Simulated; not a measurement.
Consider BaSrHfZrO6.

Space group F-43m; not relaxed (largest force 0.4 eV/Å). The cell comes from a database of computed structures, not from a measurement.

```cif
data_structure
_symmetry_space_group_name_H-M 'P 1'
_symmetry_Int_Tables_number 1
_cell_length_a 8.4030
_cell_length_b 8.4030
_cell_length_c 8.4030
_cell_angle_alpha 90.000
_cell_angle_beta 90.000
_cell_angle_gamma 90.000
_cell_volume 593.35
loop_
_atom_site_label
_atom_site_type_symbol
_atom_site_fract_x
_atom_site_fract_y
_atom_site_fract_z
_atom_site_occupancy
Ba1 Ba 0.75000 0.75000 0.25000 1
Ba2 Ba 0.25000 0.75000 0.75000 1
Ba3 Ba 0.25000 0.25000 0.25000 1
Ba4 Ba 0.75000 0.25000 0.75000 1
Sr1 Sr 0.25000 0.75000 0.25000 1
Sr2 Sr 0.75000 0.75000 0.75000 1
Sr3 Sr 0.75000 0.25000 0.25000 1
Sr4 Sr 0.25000 0.25000 0.75000 1
Zr1 Zr 0.00000 0.50000 0.00000 1
Zr2 Zr 0.50000 0.50000 0.50000 1
Zr3 Zr 0.50000 0.00000 0.00000 1
Zr4 Zr 0.00000 0.00000 0.50000 1
Hf1 Hf 0.50000 0.50000 0.00000 1
Hf2 Hf 0.00000 0.50000 0.50000 1
Hf3 Hf 0.00000 0.00000 0.00000 1
Hf4 Hf 0.50000 0.00000 0.50000 1
O1 O 0.74816 0.50000 0.00000 1
O2 O 0.24816 0.50000 0.50000 1
O3 O 0.24816 0.00000 0.00000 1
O4 O 0.74816 0.00000 0.50000 1
O5 O 0.25184 0.50000 0.00000 1
O6 O 0.75184 0.50000 0.50000 1
O7 O 0.75184 0.00000 0.00000 1
O8 O 0.25184 0.00000 0.50000 1
O9 O 0.50000 0.74816 0.00000 1
O10 O 0.00000 0.74816 0.50000 1
O11 O 0.00000 0.24816 0.00000 1
O12 O 0.50000 0.24816 0.50000 1
O13 O 0.00000 0.75184 0.00000 1
O14 O 0.50000 0.75184 0.50000 1
O15 O 0.50000 0.25184 0.00000 1
O16 O 0.00000 0.25184 0.50000 1
O17 O 0.50000 0.50000 0.24816 1
O18 O 0.00000 0.50000 0.74816 1
O19 O 0.00000 0.00000 0.24816 1
O20 O 0.50000 0.00000 0.74816 1
O21 O 0.00000 0.50000 0.25184 1
O22 O 0.50000 0.50000 0.75184 1
O23 O 0.50000 0.00000 0.25184 1
O24 O 0.00000 0.00000 0.75184 1
```

The calculation used DFT PBE, scalar-relativistic, plane waves, PAW.

Question: Predict the deformation density (crystal less neutral atoms): where will charge gather?

Answer: Hf–O (2.09 Å): Δρ is +0.05 e/Å³ at the midpoint (close to a masked core, so read it with care). O–Zr (2.12 Å): Δρ is +0.05 e/Å³ at the midpoint (close to a masked core, so read it with care). Ba–O (2.97 Å): Δρ is −0.006 e/Å³ at the midpoint, so little or no bond charge builds up halfway. O–Sr (2.97 Å): Δρ is −0.018 e/Å³ at the midpoint, so little or no bond charge builds up halfway. Over the whole cell, outside the masked cores, the largest gain lies at the edge of the masked core of O, and the largest loss lies at the edge of the masked core of Hf. In all about 0.29 e an atom is rearranged against the free atoms. Bader charges: Ba +1.54, Sr +1.62, Zr +2.55, Hf +2.59 and O −1.38 e.

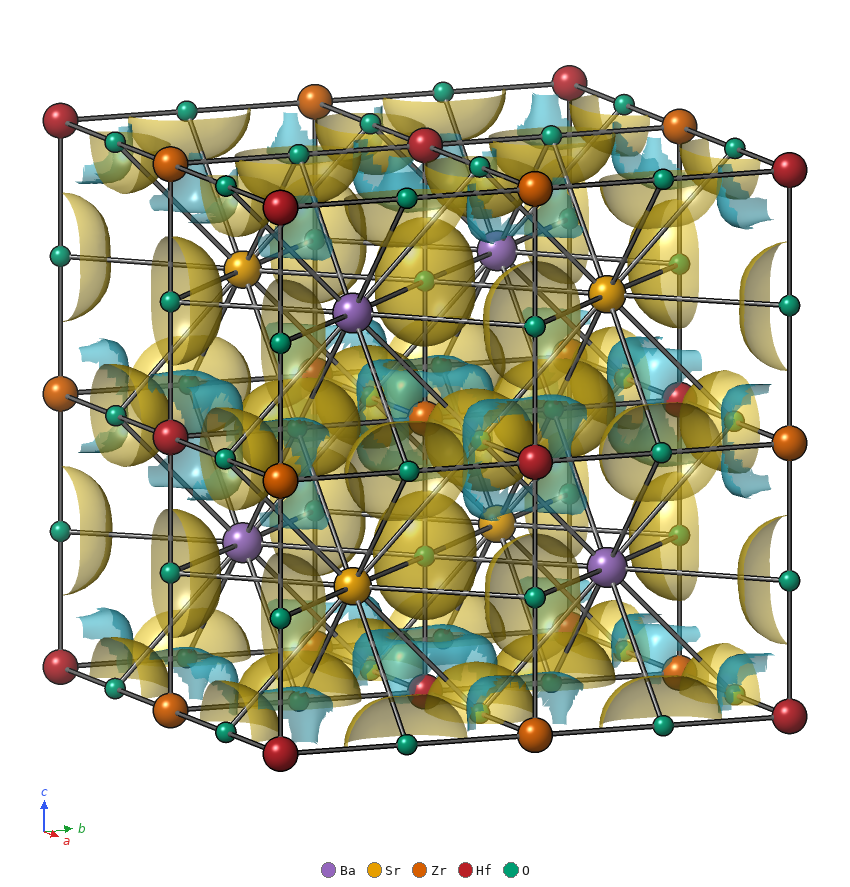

Computed deformation density: yellow surfaces at +0.08 and cyan ones at −0.08 e/Å³, in the conventional cell seen slightly off an axis (the regions close to the nuclei are left out).

Cores are masked to 1.0 Å (Ba), 1.0 Å (Sr), 1.0 Å (Zr), 1.0 Å (Hf) and 0.6 Å (O).

Core electrons are frozen (PAW), so the fields are smoothed inside the atomic spheres.

The run behind this (10 atoms in its input) took 97 s of wall time on 2 threads of Intel Xeon at 2.5 GHz (Skylake/Cascade Lake), with a peak memory of 0.59 GiB. Command: `dft run input.yaml --threads 2 --pin off --max-ram 4096MiB --backend cpu --events-out ev --progress --plain --runs-dir out`. The host was shared, and the program was a development build.
